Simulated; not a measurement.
# Screening in MgSiP2 (I-42d)

Wanted: ε∞ of MgSiP2 (I-42d) from perturbation theory, a sum over states and the RPA step of G0W0, with cost.

Main program and level: unnamed code; linear response on LDA, plane waves, PAW.

### Step 1. The starting structure

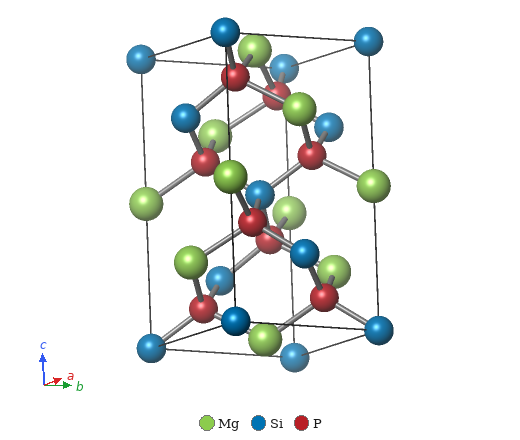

The cell as given, from a free direction (magnesium green, silicon blue, phosphorus red). This picture shows the conventional cell, with its axes. Bonds to atoms that aren't drawn are left out. Some periodic images of atoms are drawn too.

Coordinates:

```cif
data_structure
_symmetry_space_group_name_H-M 'P 1'
_symmetry_Int_Tables_number 1
_cell_length_a 6.4686
_cell_length_b 6.4686
_cell_length_c 6.4686
_cell_angle_alpha 127.509
_cell_angle_beta 127.509
_cell_angle_gamma 77.421
_cell_volume 165.20
loop_
_atom_site_label
_atom_site_type_symbol
_atom_site_fract_x
_atom_site_fract_y
_atom_site_fract_z
_atom_site_occupancy
Mg1 Mg 0.50000 0.50000 0.00000 1
Mg2 Mg 0.25000 0.75000 0.50000 1
Si3 Si 0.00000 0.00000 0.00000 1
Si4 Si 0.75000 0.25000 0.50000 1
P5 P 0.37500 0.33288 0.45788 1
P6 P 0.66712 0.12500 0.04212 1
P7 P 0.87500 0.91712 0.54212 1
P8 P 0.08288 0.62500 0.95788 1
```

Geometry: measured cell, ions relaxed with LDA. The runs that relaxed it are not among those shown.

### Step 2. Response to a homogeneous field

ε∞ sets how strongly the crystal screens. Perturbation theory gives it with local fields and without a sum over empty bands.

This step: dielectric response by perturbation theory, LDA, plane waves, PAW; PAW set soft_1.

The input, input.yaml:

```yaml
crystal:
  lattice:
    - [-2.8605, 2.8605, 5.0475]
    - [2.8605, -2.8605, 5.0475]
    - [2.8605, 2.8605, -5.0475]
  atoms:
    - { symbol: Mg, position: [0.5, 0.5, 0.0] }
    - { symbol: Mg, position: [0.25, 0.75, 0.5] }
    - { symbol: Si, position: [0.0, 0.0, 0.0] }
    - { symbol: Si, position: [0.75, 0.25, 0.5] }
    - { symbol: P, position: [0.375, 0.3328759086, 0.4578759086] }
    - { symbol: P, position: [0.6671240914, 0.125, 1.0421240914] }
    - { symbol: P, position: [0.875, 0.9171240914, 0.5421240914] }
    - { symbol: P, position: [0.0828759086, 0.625, -0.0421240914] }
kpoints:
  mp_grid: { grid: [6, 6, 6] }
hamiltonian:
  xc: lda
  pseudopotentials: { kind: paw, paw: { folder: soft_1 }, xc_functional: pbe }
scf:
  occupations: { method: fixed }
dielectric: {}
```

Command:

```bash
> dft run input.yaml --threads 24 --pin off --max-ram 110592MiB --backend cuda --events-out ev --progress --plain --runs-dir out --devices 1 --max-vram 157GiB
```

Numbers of over 12 decimals in the logs are rounded to 6 here.

What it wrote:

```text
GPUs: using 1 of 1 available (devices: 1).
Engine: dft, aarch64-unknown-linux-gnu
Pseudopotentials: kind: paw
Pseudopotential: Mg, paw, valence charge 10, recommended cutoff 420 eV (normal), soft_1/Mg.paw
Pseudopotential: Si, paw, valence charge 4, recommended cutoff 420 eV (normal), soft_1/Si.paw
Pseudopotential: P, paw, valence charge 5, recommended cutoff 420 eV (normal), soft_1/P.paw
Functional definition: SPW92
  exchange = slater_x
  correlation = pw_c
[...]
Crystal: 8 atoms, lattice volume = 165.204 Å³
Basis set: ecut = 420 eV, 3249 PW (Γ), exchange–correlation on 96×96×96 points (8 copies of the dense FFT grid, shifted against one another)
Bands: 32, of which v1, the nominal top of the filled ones, is band 24 counted from 1 (23 counted from 0)
Symmetry: 8 space group operations
k-points: 112 of 216 (irreducible under 1 space group operation, time reversal used)
Non-local potential: Mg, projectors of the file, l = 0: 3, l = 1: 2, l = 2: 1
Non-local potential: Si, projectors of the file, l = 0: 2, l = 1: 2, l = 2: 1
Non-local potential: P, projectors of the file, l = 0: 2, l = 1: 2, l = 2: 1
PAW form: soft (Blöchl's): semilocal exchange-correlation on the pseudo side does not see the compensation charge
PAW frozen core: Mg, regenerated for the run's functional, and the local potential with it (the file was generated under x = pbe(κ = 0.804, μ = 0.219515), c = pbe(β = 0.066725))
PAW frozen core: Si, regenerated for the run's functional, and the local potential with it (the file was generated under x = pbe(κ = 0.804, μ = 0.219515), c = pbe(β = 0.066725))
PAW frozen core: P, regenerated for the run's functional, and the local potential with it (the file was generated under x = pbe(κ = 0.804, μ = 0.219515), c = pbe(β = 0.066725))
PAW one-centre angular grid: Mg, 110 points (default); XC on 64 Gauss nodes
PAW one-centre angular grid: Si, 110 points (default); XC on 64 Gauss nodes
PAW one-centre angular grid: P, 110 points (default); XC on 64 Gauss nodes
Initial density: superposition of atomic densities (chi_scale 0.1, normalization cell, long waves kept (reshape's long-wave potential 0.02 eV rms))
Initial wavefunctions: pseudopotential atomic-orbital guess
[...]
Functional: x = slater, c = lda
SCF iter   1: F=—  HF=-7928.885656 eV  |F-HF|=—  |Δ(HF+E_count)|=         —  Δρ=4.28e-2  dr2=3.57e0  ethr=3.10e-3  ⟨swp⟩=6.0  Hψ=15625  notcnv=0  defer=636
preconditioner: auto → Resta (q_TF=auto, 2.220 Å⁻¹)  ε∞=4.5  [insulator: Δε(μ)=1.670 eV  Ē_g=8.679 eV  n_scr=34 (ndim 8)  ℏωp=16.3 eV  f_vac=0.000  ε∞_Penn≈4.5]
SCF iter   2: F=—  HF=-7928.010713 eV  |F-HF|=—  |Δ(HF+E_count)|=   8.75e-1  Δρ=2.26e-2  dr2=8.73e-1  ethr=3.10e-3  ⟨swp⟩=2.6  Hψ=5810  notcnv=0  defer=652
[...]
SCF iter   9: F=-7927.767861 eV  HF=-7927.767861 eV  |F-HF|=2.73e-12  |Δ(HF+E_count)|=  7.03e-10  Δρ=1.99e-7  dr2=9.63e-11  ethr=1.00e-12  ⟨swp⟩=14.9  Hψ=23372  notcnv=0
SCF 1 converged in 9 iterations: F = -7927.767861 eV  dr2 = 9.63e-11
  greatest PAW one-centre occupation: 1.000 electrons in one spin orbital (limit 2), on the Mg atom at site 1 (counted from 0), in its partial waves of l = 1
the response reads at least the filled bands of the reference SCF and the lowest empty band at each k-point, and that SCF's band table does not vouch for those bands. The notice of the band table in this run's record says why
[...]
NSCF: frozen V_eff on 1 k-points
[...]
NSCF: frozen V_eff on 1 k-points
[...]
NSCF: frozen V_eff on 1 k-points
[...]
NSCF: frozen V_eff on 1 k-points
[...]
DFPT response loops at Γ: preconditioner auto → Resta (q_TF=auto, 2.220 Å⁻¹)  ε∞=7.2 (no band partly filled); β = 1.00, the filter's whole step (`scf.mixing.beta` (0.50) is not read by the response loops at its default; to damp them type it under 1.00, their step now; it binds the ground state too); Broyden in place of MSR1
── the response to a field inside a basis, on 6×6×6 k-points: an SCF that follows is theirs, and a resumed run solves both again ──
[...]
Bands: 25, of which v1, the nominal top of the filled ones, is band 24 counted from 1 (23 counted from 0)
k-points: 28 of 216 (time reversal used)
[...]
Eigensolver: Dense (28 Hₖ)
SCF iter   1: F=—  HF=-7927.750105 eV  |F-HF|=—  |Δ(HF+E_count)|=         —  Δρ=6.76e-5  dr2=2.77e-6  ethr=1.00e-1
preconditioner: auto → Resta (q_TF=auto, 2.220 Å⁻¹)  ε∞=6.4  [insulator: Δε(μ)=1.448 eV  Ē_g=7.014 eV  n_scr=34 (ndim 8)  ℏωp=16.3 eV  f_vac=0.000  ε∞_Penn≈6.4]
SCF iter   2: F=—  HF=-7927.750106 eV  |F-HF|=—  |Δ(HF+E_count)|=   5.31e-7  Δρ=3.76e-5  dr2=9.24e-7  ethr=5.77e-9
SCF iter   3: F=-7927.750106 eV  HF=-7927.750106 eV  |F-HF|=2.71e-10  |Δ(HF+E_count)|=   2.31e-7  Δρ=2.17e-6  dr2=9.01e-9  ethr=1.93e-9
SCF 1 converged in 3 iterations: F = -7927.750106 eV  dr2 = 9.01e-9
[...]
DFPT response loops at Γ: preconditioner auto → Resta (q_TF=auto, 2.220 Å⁻¹)  ε∞=6.4 (no band partly filled); β = 1.00, the filter's whole step (`scf.mixing.beta` (0.50) is not read by the response loops at its default; to damp them type it under 1.00, their step now; it binds the ground state too); Broyden in place of MSR1
SCF converged after 9 iterations
Free energy (F): -7927.767861 eV
Harris-Foulkes:  -7927.767861 eV  (|F-HF|=2.73e-12)
Internal energy: -7927.767861 eV  (E = F + TS)
E sigma→0 (E₀):  -7927.767861 eV
Fermi energy:    5.225450 eV
--- Per-component energies (eV) ---
  E_band       = -698.284896
  E_kinetic    = 501.119404
  E_local      = -4096.758656  (includes V_loc(G=0)·N_el)
  E_nonlocal   = 572.644878
  E_hartree    = 1430.848449
  E_xc         = -455.063469
  E_vxc        = -411.729275  (∫ρ·V_xc dr)
  E_paw        = -3646.544203  (= ΣΔE_a)
  E_vpaw       = -125.258165  (= ΣTr[D̂ρ^β])
  E_aug_tail   = -0.000197  (compensation charges beyond the density's cutoff)
  E_ewald      = -2234.953094
  E_core_change = 0.939027  (= ΣΔE_core)
  E_smearing   = -0.000000  (= −TS)
  E_closure    = -0.000000  (closes the sum)
  Σ components = -7927.767861   (vs F -7927.767861, Δ=0.00e0)
--- Band table (eV; the first three rows and the last of 112) ---
  k-point 0: bands = [... 20 lower, 3.4560, 4.9023, 4.9023, 5.2255, 6.3787, 7.4326, 7.9917, 8.9970, ... 4 higher]
  k-point 1: bands = [... 20 lower, 3.5505, 4.1073, 4.7744, 4.8138, 6.8471, 8.3482, 8.3722, 8.9787, ... 4 higher]
  k-point 2: bands = [... 20 lower, 3.8601, 3.9809, 4.5237, 4.6822, 7.4994, 8.0402, 8.7194, 8.9735, ... 4 higher]
  k-point 111: bands = [... 20 lower, 3.3164, 3.3164, 4.6180, 4.6180, 7.0495, 7.0495, 7.0930, 7.0930, ... 4 higher]
--- Dielectric response (ions clamped): 3 representative field directions + reference, inside a basis on a mesh of 216 k-points (Σ response iterations 12) ---
  ε∞ (high-frequency dielectric tensor):
        8.869930     0.000000     0.000000
        0.000000     8.869930     0.000000
        0.000000     0.000000     9.142717
  Born effective charges Z* (e; rows j = field, columns β = displacement):
    site 0:
         2.12765    0.16522   -0.00000
        -0.16522    2.12765    0.00000
         0.00000    0.00000    1.70290
    site 1:
         2.12765   -0.16522    0.00000
         0.16522    2.12765    0.00000
         0.00000    0.00000    1.70290
    site 2:
         2.23682   -0.48454    0.00000
         0.48454    2.23682    0.00000
        -0.00000    0.00000    2.41183
    site 3:
         2.23682    0.48454   -0.00000
        -0.48454    2.23682    0.00000
         0.00000    0.00000    2.41183
    site 4:
        -2.07473   -0.00000   -0.00000
         0.00000   -2.28973   -0.19255
        -0.00000   -0.10957   -2.05736
    site 5:
        -2.28973    0.00000    0.19255
         0.00000   -2.07473    0.00000
         0.10957   -0.00000   -2.05736
    site 6:
        -2.07473   -0.00000   -0.00000
        -0.00000   -2.28973    0.19255
        -0.00000    0.10957   -2.05736
    site 7:
        -2.28973   -0.00000   -0.19255
        -0.00000   -2.07473   -0.00000
        -0.10957   -0.00000   -2.05736
  Z* charge neutrality: 7.511e-3 e pre-enforcement
  solved inside a basis spanned on kpoints, on 6×6×6 k-points, its susceptibility summed on 10×10×12: ε∞ is read to err by 3.2e-2, Z* by 1.4e-2 e (field_mesh: kpoints solves on kpoints); Z* is corrected for what the basis lacks
```

Elapsed: 8.2 s, on 1 × NVIDIA GB200 with 24 threads of Arm Neoverse V2, shared host; peak memory 2.7 GiB; 76 s of CPU time.

Reading the cycles: dr2 is the Hartree energy of the density residual (eV), the measure of convergence; HF is the Harris–Foulkes estimate of the energy, which meets the free energy F at convergence.

This step gave:

```
stated error of ε∞ : 0.032
```

One over ε∞ averages 0.11, well under the quarter of exact exchange in PBE0, which by this rule of thumb may open the gap too far.

High-frequency dielectric tensor:

```
8.87 0.00 0.00
0.00 8.87 0.00
0.00 0.00 9.14
```

Born effective charge (e), principal values of the symmetric part by kind of site:

```
atom  atoms with these values    low  middle   high   mean
 Mg1                        2   1.70    2.13   2.13   1.99
 Si3                        2   2.24    2.24   2.41   2.30
  P5                        4  -2.36   -2.07  -1.98  -2.14
```

In full for Si3:

```
 2.24 -0.48  0.00
 0.48  2.24  0.00
 0.00  0.00  2.41
```

### Step 3. Independent-particle spectrum

The independent-particle spectrum shows where the oscillator strength lies, before excitons and local fields.

This step: independent-particle optics on LDA, plane waves, PAW; PAW set soft_1.

input.yaml: that of step 2 with these lines changed.

```diff
@@ -21,2 +21,4 @@
   occupations: { method: fixed }
-dielectric: {}
+  n_extra_bands: 113
+output:
+  optics: { e_range: [0, 25], de: 0.1, sigma: 0.2 }
```

What it wrote:

```text
[...]
GPUs: using 1 of 1 available (devices: 1).
[...]
concurrent solve slots: 15 of 24 are kept, ahead of what memory takes: no pass of the eigensolver takes more rounds on 15
[...]
Crystal: 8 atoms, lattice volume = 165.204 Å³
Basis set: ecut = 420 eV, 3249 PW (Γ)
Bands: 137, of which v1, the nominal top of the filled ones, is band 24 counted from 1 (23 counted from 0)
Symmetry: 8 space group operations
[...]
k-points: 30 of 216 (time reversal used)
[...]
SCF iter   1: F=—  HF=-7928.886366 eV  |F-HF|=—  |Δ(HF+E_count)|=         —  Δρ=4.31e-2  dr2=3.60e0  ethr=3.10e-3  ⟨swp⟩=4.0  Hψ=14706  notcnv=0  defer=3307
[...]
SCF iter   6: F=—  HF=-7927.767837 eV  |F-HF|=—  |Δ(HF+E_count)|=   3.61e-5  Δρ=4.34e-5  dr2=4.23e-6  ethr=2.04e-7  ⟨swp⟩=2.0  Hψ=1285  notcnv=0  defer=3318
[...]
SCF iter   8: F=—  HF=-7927.767860 eV  |F-HF|=—  |Δ(HF+E_count)|=   4.62e-9  Δρ=6.34e-7  dr2=9.05e-10  ethr=1.08e-10  ⟨swp⟩=2.4  Hψ=1633  notcnv=0  defer=3308
[...]
SCF iter  10: F=-7927.767860 eV  HF=-7927.767860 eV  |F-HF|=0.00e0  |Δ(HF+E_count)|=  1.91e-11  Δρ=1.89e-8  dr2=7.40e-13  ethr=1.00e-12  ⟨swp⟩=18.3  Hψ=43342  notcnv=0
SCF 1 converged in 10 iterations: F = -7927.767860 eV  dr2 = 7.40e-13
[...]
SCF converged after 10 iterations
[...]
k-point 1: bands = [... 20 lower, 3.5505, 4.1073, 4.7744, 4.8138, 6.8471, 8.3482, 8.3722, 8.9787, ... 34 higher]
  k-point 2: bands = [... 20 lower, 3.8601, 3.9809, 4.5237, 4.6822, 7.4994, 8.0402, 8.7194, 8.9735, ... 34 higher]
  k-point 29: bands = [... 20 lower, 3.3164, 3.3164, 4.6180, 4.6180, 7.0495, 7.0495, 7.0930, 7.0930, ... 34 higher]
```

The job ended after 4 s (1 × NVIDIA GB200 with 24 threads; peak memory 2.3 GiB; 25 s of CPU time).

Numbers from this step:

```
ε∞ without local fields (xx, yy, zz)                                   : 9.855, 9.855, 9.971
electrons in the f-sum (xx, yy, zz)                                    : 32.52, 32.52, 32.43
bands in the explicit sum (the static value is completed to all bands) : 137
```

The sum gives ε∞ = 9.86 and 9.97 without local fields.

The ε₂ has structure finer than the step of the table below, so its rows give means over 2.5 eV, whole bins alone (the curve runs from 0 to 25 eV). Peaks (eV: height): xx=yy 4.40: 19.4; zz 4.30: 18.9.

Independent particles, no local fields, Gaussian width 0.2 eV. ε₂ against photon energy; means over each step:

```
photon energy (eV)   xx=yy      zz
               2.5    5.39    6.29
               5.0    14.5    13.2
               7.5    4.47    4.36
              10.0    1.17    1.44
              12.5   0.460   0.566
              15.0   0.247   0.253
              17.5   0.124   0.129
              20.0  0.0674  0.0723
              22.5  0.0396  0.0416
```

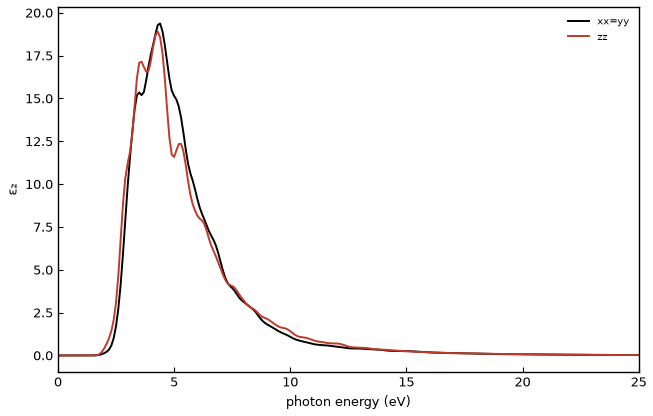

ε₂ against photon energy.

The loss function has structure finer than the step of the table below, so its rows give means over 2 eV, whole bins alone (the curve runs from 0 to 25 eV). Peaks (eV: height): xx=yy 16.7: 6.62; zz 16.8: 6.66.

Independent particles, no local fields, Gaussian width 0.2 eV. The loss function by photon energy; means over each step:

```
photon energy (eV)    xx=yy       zz
                 2  0.00392  0.00602
                 4   0.0442   0.0500
                 6   0.0844   0.0972
                 8    0.129    0.157
                10    0.196    0.241
                12    0.437    0.447
                14     1.25     1.11
                16     4.55     4.44
                18     3.17     3.19
                20    0.604    0.657
                22    0.206    0.226
                24   0.0963   0.0922
```

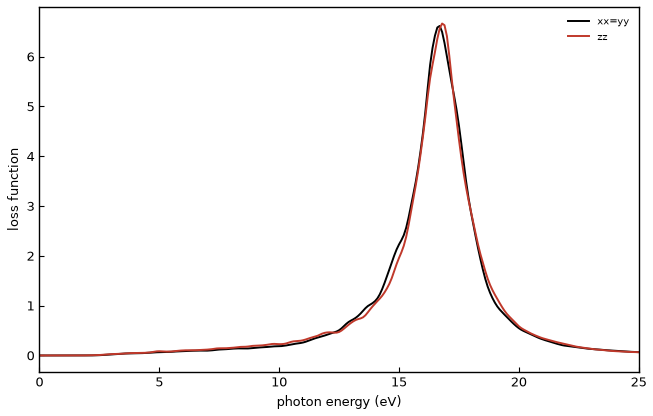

Loss function against photon energy.

Independent particles, no local fields, Gaussian width 0.2 eV. The ε₁ by photon energy:

```
photon energy (eV)    xx=yy       zz
                 0     9.85     9.96
                 2     13.1     13.9
                 4     9.71     7.71
                 6    -4.77    -3.61
                 8    -3.65    -3.28
                10    -2.16    -2.05
                12   -0.986    -1.01
                14   -0.435   -0.459
                16  -0.0870  -0.0899
                18    0.161    0.164
                20    0.341    0.336
                22    0.467    0.461
                24    0.560    0.560
```

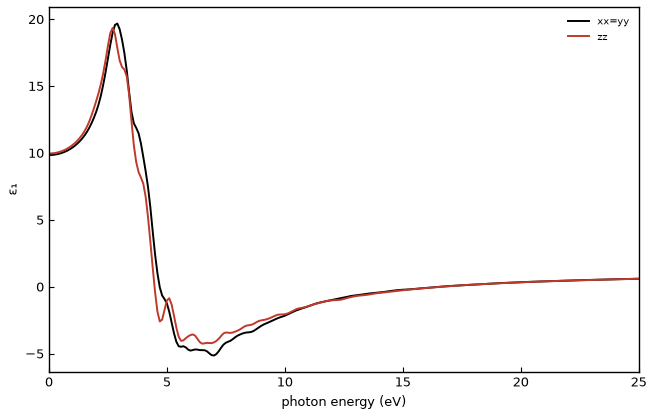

ε₁ against photon energy.

### Step 4. RPA screening from the G0W0 run

G0W0 replaces the xc potential by the self-energy, built once from these orbitals. Only a window of levels is corrected, while the sums run over the empty bands that the input names. This step takes PAW set soft_1 files.

This step: G0W0 on LDA, plane waves, PAW; PAW set soft_1.

input.yaml: that of step 3 with these lines changed.

```diff
@@ -15,3 +15,3 @@
 kpoints:
-  mp_grid: { grid: [6, 6, 6] }
+  mp_grid: { grid: [4, 4, 4] }
 hamiltonian:
@@ -21,4 +21,7 @@
   occupations: { method: fixed }
-  n_extra_bands: 113
-output:
-  optics: { e_range: [0, 25], de: 0.1, sigma: 0.2 }
+gw:
+  n_empty_bands: 982
+  ecut_chi: 190.0
+  qp_bands: [v2, c2]
+  qp_kpoints: band_edges
+  screening: { model: contour_deformation }
```

What it wrote:

```text
GPUs: using 1 of 1 available (devices: 1).
[...]
Crystal: 8 atoms, lattice volume = 165.204 Å³
Basis set: ecut = 420 eV, 3249 PW (Γ)
Bands: 32, of which v1, the nominal top of the filled ones, is band 24 counted from 1 (23 counted from 0)
Symmetry: 8 space group operations
[...]
k-points: 13 of 64 (time reversal used)
[...]
1    26      8.2657    -8.3551    -4.3632   -13.0940  0.7554     8.6436     8.6414  root
[...]
12    23      4.6180   -15.1318     1.5472   -12.9803  0.7400     4.0075     4.0138  root
    12    24      4.6180   -15.1318     1.5472   -12.9803  0.7400     4.0075     4.0138  root
    12    25      7.0495    -6.0666    -3.7807   -10.0697  0.7791     7.2726     7.2720  root
    12    26      7.0495    -6.0666    -3.7807   -10.0697  0.7791     7.2726     7.2720  root
[key lines of the parts left out:]
SCF converged after 8 iterations
Free energy (F): -7927.767105 eV
Fermi energy:    5.225601 eV
```

It took 27 s on 1 × NVIDIA GB200 with 24 threads; peak memory 3.8 GiB.

This step gave:

* bands summed: 1006
* RPA ε∞ on this mesh (eigenvalues): 8.489, 8.489, 8.702
* plane waves in the screening matrix: 1023
* G0W0 gap on the mesh: 1.930 eV
* k of the valence top: 0, 0, 0
* k of the conduction bottom: 0, 0, 0
* starting gap on the mesh: 1.153 eV
* least direct G0W0 gap on the computed points: 1.930 eV

The gap on the mesh goes from 1.15 eV to 1.93 eV, a correction of +0.78 eV. Between the two edge states, bare exchange in place of the xc potential would open the gap by 5.52 eV, and correlation takes back 4.75 eV.

Mean over the mesh in bins of 0.25 1/Å. The static inverse dielectric function, diagonal by length of q+G:

```
length of q+G (Å⁻¹)  static inverse dielectric function, diagonal
               0.31                                         0.146
               1.02                                         0.332
               1.76                                         0.549
               2.51                                         0.728
               3.25                                         0.839
               4.00                                         0.913
               4.75                                         0.955
               5.51                                         0.975
               6.25                                         0.987
               6.97                                         0.993
```

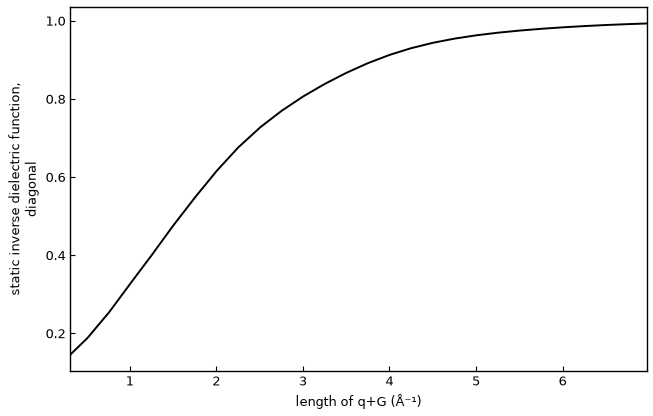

Static inverse dielectric function, diagonal, plotted against length of q+G.

### Step 5. The values together

Times are wall times on 1 × NVIDIA GB200 with 24 threads of Arm Neoverse V2, shared host, good to a factor of about two.

```
                                          method                            mesh  ε∞, low  middle  high  mean   time
perturbation theory (local fields and xc kernel)  6×6×6 (response on 216 points)     8.87    8.87  9.14  8.96  8.2 s
               sum over states (no local fields)                           6×6×6     9.86    9.86  9.97  9.89    4 s
           RPA with local fields, on the GW mesh                           4×4×4     8.49    8.49  8.70  8.56   27 s
```

### Step 6. Summary of results

```yaml
perturbation_theory_local_fields_and_xc_kernel: 8.87, 8.87, 9.14
sum_over_states_no_local_fields: 9.86, 9.86, 9.97
rpa_with_local_fields_on_the_gw_mesh: 8.49, 8.49, 8.70
```

What this shows: Mean Born effective charge: Mg1 1.99, Si3 2.30, P5 -2.14 e. The ε₂ (xx=yy) has its highest peak at 4.4 eV. The loss function (xx=yy) has its highest peak at 16.7 eV. The sum without local fields gives 9.89 in the mean against 8.96 by perturbation theory; local fields lower ε∞ and the xc kernel gives part of it back, though the sum also carries the error of its own mesh. The RPA values on the 4×4×4 mesh average 0.96 times those of perturbation theory (means 8.56 and 8.96). Without the xc kernel RPA should lie a little lower, as the mean does. LDA usually puts the gap too low, which tends to raise ε∞. Ions are clamped, so the lattice part of the static constant is not in these numbers.

[Paths, hosts, dates, memory and timing lines, banners, echoed tables and standing remarks are left out of the program output.]

[Logs are printed without paths, hosts, clocks, repeated set-up lines and the standing remarks that a program may print on its own settings, such as how far it seeks lower states.]

[Runs of the session that timed out or met a known fault of the program may be left out.]

[Cells called generated may have been cut or substituted from an entry of the Crystallography Open Database or the Materials Project.]

[Hosts, paths, dates, database ids (printed as entryN), source tags and the programs' standing remarks are cut or masked in the printed files.]
